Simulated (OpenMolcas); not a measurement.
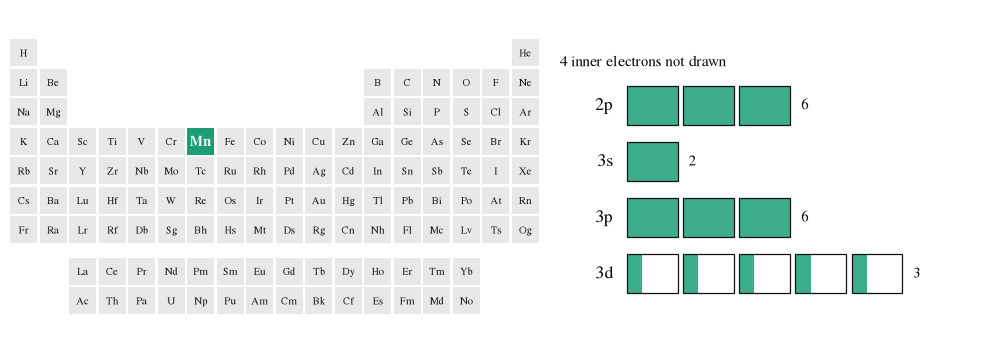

Figure 1. Left, the place of manganese in the periodic table; right, the outer shells of the leading configuration of the lowest level: a box for each of the 2l + 1 orbitals, shaded by the share of the shell that is filled, with the electron count at the right.

# Mn⁴⁺: multiconfigurational calculation (part 1 of 2)

System: Mn⁴⁺, among 6 point charges of −2 e at 1.97 Å, octahedron (Oh), whose field is part of the energies.
Method: state-averaged CASSCF, active space 3 electrons in the shell 3d, basis ANO-RCC-VDZP, DKH2 scalar Hamiltonian, spin-orbit coupling by RASSI with atomic mean-field integrals (OpenMolcas).

### Input file
```
&GATEWAY
Coord
1

Mn 0.0 0.0 0.0
Basis=ANO-RCC-VDZP
Group=XYZ
NoMove
AngMom=0.0 0.0 0.0
AMFI
XField
3 Angstrom 0
1.970000 0.000000 0.000000 -2.000000
0.000000 1.970000 0.000000 -2.000000
0.000000 0.000000 1.970000 -2.000000
&SEWARD
&RASSCF
FileOrb=start.orb
Symmetry=1
Spin=4
nActEl=3 0 0
Inactive=3 6
Ras2=5 0
CIRoot=10 10 1
SDav=10
CIMx=300
Iter=120 100
PrWF=0.3
OrbListing=Nothing
MaxOrb=0
>>> COPY $Project.JobIph JOB001
&RASSCF
FileOrb=start.orb
Symmetry=1
Spin=2
nActEl=3 0 0
Inactive=3 6
Ras2=5 0
CIRoot=40 40 1
SDav=40
CIMx=300
Iter=120 100
PrWF=0.3
OrbListing=Nothing
MaxOrb=0
>>> COPY $Project.JobIph JOB002
&RASSI
NrOfJobIphs=2 10 40
1 2 3 4 5 6 7 8 9 10
1 2 3 4 5 6 7 8 9 10 11 12 13 14 15 16 17 18 19 20 21 22 23 24 25 26 27
28 29 30 31 32 33 34 35 36 37 38 39 40
IphNames
JOB001
JOB002
EJob
SpinOrbit
DIPRint=1.0
SOCoupling=1000.0
Subsets=2
Property=9
'ANGMOM' 1 'ANGMOM' 2 'ANGMOM' 3 'MLTPL  1' 1 'MLTPL  1' 2 'MLTPL  1' 3
'AMFI' 1 'AMFI' 2 'AMFI' 3
SOProperty=3
'ANGMOM' 1 'ANGMOM' 2 'ANGMOM' 3
```

The file start.orb holds starting orbitals from an earlier step. A driver script formed the levels outside the program, from RASSI's spin-orbit matrix and the active-space energies, averaged over the components of each term or state.

Hardware: 1 CPU thread, shared host.

### The program's output (extracts)
```
--- SEWARD ---
Basis set label: MN.ANO-RCC...5S4P2D1F.

      Electronic valence basis set:
      ------------------
      Associated Effective Charge  25.000000 au
      Associated Actual Charge     25.000000 au
      Nuclear Model: Point charge

      Shell  nPrim  nBasis  Cartesian Spherical Contaminant
         s      21       5        X
         p      15       4        X
         d      10       2                 X
         f       6       1                 X
                  Relativistic Douglas-Kroll-Hess integrals:
                    - DKH order of Hamiltonian: 2
                    - DKH order of Properties : 0
                  Atomic mean-field integrals
--- RASSCF ---
Wave function specifications:
      -----------------------------

      Number of closed shell electrons          18
      Number of electrons in active shells       3
      Max number of holes in RAS1 space          0
      Max nr of electrons in RAS3 space          0
      Number of inactive orbitals                9
      Number of active orbitals                  5
      Number of secondary orbitals              20
      Spin quantum number                      1.5
      State symmetry                             1
Orbital specifications:
      -----------------------

      Symmetry species                           1   2
                                                ag  au
      Frozen orbitals                            0   0
      Inactive orbitals                          3   6
      Active orbitals                            5   0
      RAS1 orbitals                              0   0
      RAS2 orbitals                              5   0
      RAS3 orbitals                              0   0
      Secondary orbitals                         7  13
      Deleted orbitals                           0   0
      Number of basis functions                 15  19
      Number of CSFs                            10
      Number of root(s) required                10
      Iter CI   SX   CI       RASSCF       Energy    max ROT     max BLB   max BLB  Level Ln srch  Step   QN
          iter iter root      energy       change     param      element    value   shift minimum  type update
 Nr of preliminary CI iterations:   1
      Total energies have been shifted. Add                -1000.00 au
        1   1    5    0  -166.01303881    0.00E+00  -2.40E-01*   5  11 2 -5.90E-01*  0.00   0.00    SX    NO
        2   1    5    0  -166.40496162   -3.92E-01* -3.92E-02    6  12 2  2.09E-01*  0.05   0.00    SX    NO
        3   1    4    0  -166.41846813   -1.35E-02*  2.53E-02    6  12 2 -3.95E-02*  0.00   0.00    SX    NO
        4   1    4    0  -166.42007466   -1.61E-03*  1.09E-02    6  12 2  2.15E-02*  0.01   0.00    SX    NO
        5   1    4    0  -166.42039085   -3.16E-04* -3.45E-03    6  12 2 -9.37E-03*  0.00   0.69    QN   YES
        6   1    3    0  -166.42047490   -8.40E-05*  6.04E-05    6  12 2 -1.02E-04*  0.00   1.02    QN   YES
        7   1    2    0  -166.42047492   -1.99E-08*  3.52E-07    5  11 2  2.50E-06   0.00   1.00    QN   YES
        8   1    2    0  -166.42047492   -4.09E-12  -3.23E-08    3  12 2  1.60E-07   0.00   1.08    QN   YES
      Convergence after  8 iterations
        9   1    2    0  -166.42047492    2.27E-13  -3.23E-08    6  16 2  7.58E-09   0.00   1.08    QN   YES
      Natural orbitals and occupation numbers for root  1
      sym 1:   1.000000   1.000000  -0.000000   1.000000  -0.000000
      Natural orbitals and occupation numbers for root  2
      sym 1:   0.310429   0.310429   0.689571   1.000000   0.689571
      Natural orbitals and occupation numbers for root  3
      sym 1:   1.000000   0.748947   0.251053   0.251053   0.748947
::    RASSCF root number  1 Total energy:  -1166.46273847
::    RASSCF root number  2 Total energy:  -1166.45035609
::    RASSCF root number  3 Total energy:  -1166.45035609
::    RASSCF root number  4 Total energy:  -1166.45035609
::    RASSCF root number  5 Total energy:  -1166.44067806
::    RASSCF root number  6 Total energy:  -1166.44067806
::    RASSCF root number  7 Total energy:  -1166.44067806
::    RASSCF root number  8 Total energy:  -1166.35630276
::    RASSCF root number  9 Total energy:  -1166.35630276
::    RASSCF root number 10 Total energy:  -1166.35630276
--- RASSCF ---
Wave function specifications:
      -----------------------------

      Number of closed shell electrons          18
      Number of electrons in active shells       3
      Max number of holes in RAS1 space          0
      Max nr of electrons in RAS3 space          0
      Number of inactive orbitals                9
      Number of active orbitals                  5
      Number of secondary orbitals              20
      Spin quantum number                      0.5
      State symmetry                             1
Orbital specifications:
      -----------------------

      Symmetry species                           1   2
                                                ag  au
      Frozen orbitals                            0   0
      Inactive orbitals                          3   6
      Active orbitals                            5   0
      RAS1 orbitals                              0   0
      RAS2 orbitals                              5   0
      RAS3 orbitals                              0   0
      Secondary orbitals                         7  13
      Deleted orbitals                           0   0
      Number of basis functions                 15  19
      Number of CSFs                            40
      Number of root(s) required                40
      Iter CI   SX   CI       RASSCF       Energy    max ROT     max BLB   max BLB  Level Ln srch  Step   QN
          iter iter root      energy       change     param      element    value   shift minimum  type update
 Nr of preliminary CI iterations:   1
      Total energies have been shifted. Add                -1000.00 au
        1   1    3    0  -166.28700592    0.00E+00   1.15E-02    6  13 1 -9.14E-03*  0.00   0.00    SX    NO
        2   1    4    0  -166.28766437   -6.58E-04* -3.60E-03    6  10 2 -1.18E-02*  0.00   0.00    SX    NO
        3   1    4    0  -166.28774189   -7.75E-05* -1.72E-03    6  10 2  4.55E-03*  0.00   0.00    SX    NO
        4   1    4    0  -166.28775709   -1.52E-05* -7.66E-04    6  10 2 -2.09E-03*  0.00   0.00    SX    NO
        5   1    4    0  -166.28776016   -3.08E-06* -2.37E-04    6  10 2  9.36E-04*  0.00   0.69    QN   YES
        6   1    2    0  -166.28776094   -7.76E-07* -1.91E-07    6  10 2  1.13E-06   0.00   1.00    QN   YES
        7   1    1    0  -166.28776094   -1.59E-12  -8.28E-11    6   7 2  2.72E-08   0.00   1.00    QN   YES
      Convergence after  7 iterations
        8   1    1    0  -166.28776094   -1.36E-12  -8.28E-11    6   7 2  2.73E-08   0.00   1.00    QN   YES
      Natural orbitals and occupation numbers for root  1
      sym 1:   0.181054   0.835987   0.187799   0.848416   0.946744
      Natural orbitals and occupation numbers for root  2
      sym 1:   0.187799   0.918111   0.181054   0.905682   0.807354
      Natural orbitals and occupation numbers for root  3
      sym 1:   0.224955   0.762439   0.354858   0.818891   0.838857
::    RASSCF root number  1 Total energy:  -1166.36154691
::    RASSCF root number  2 Total energy:  -1166.36154691
::    RASSCF root number  3 Total energy:  -1166.35977982
::    RASSCF root number  4 Total energy:  -1166.35977982
::    RASSCF root number  5 Total energy:  -1166.35977982
::    RASSCF root number  6 Total energy:  -1166.35784353
::    RASSCF root number  7 Total energy:  -1166.35314216
::    RASSCF root number  8 Total energy:  -1166.35314216
::    RASSCF root number  9 Total energy:  -1166.35314216
::    RASSCF root number 10 Total energy:  -1166.33170008
::    RASSCF root number 11 Total energy:  -1166.33170008
::    RASSCF root number 12 Total energy:  -1166.33170008
::    RASSCF root number 13 Total energy:  -1166.32962244
::    RASSCF root number 14 Total energy:  -1166.32962244
::    RASSCF root number 15 Total energy:  -1166.32962244
::    RASSCF root number 16 Total energy:  -1166.32361895
::    RASSCF root number 17 Total energy:  -1166.32361895
::    RASSCF root number 18 Total energy:  -1166.32074847
::    RASSCF root number 19 Total energy:  -1166.32074847
::    RASSCF root number 20 Total energy:  -1166.32074847
::    RASSCF root number 21 Total energy:  -1166.31884561
::    RASSCF root number 22 Total energy:  -1166.31884561
::    RASSCF root number 23 Total energy:  -1166.31884561
::    RASSCF root number 24 Total energy:  -1166.31067503
::    RASSCF root number 25 Total energy:  -1166.31067503
::    RASSCF root number 26 Total energy:  -1166.31067503
::    RASSCF root number 27 Total energy:  -1166.30512715
::    RASSCF root number 28 Total energy:  -1166.30512715
::    RASSCF root number 29 Total energy:  -1166.23721371
::    RASSCF root number 30 Total energy:  -1166.23532374
```

(Continued in part 2.) Outcome of the run: converged.

Cost: the OpenMolcas run behind this took 9.9 s of wall time on one thread (processor not recorded).
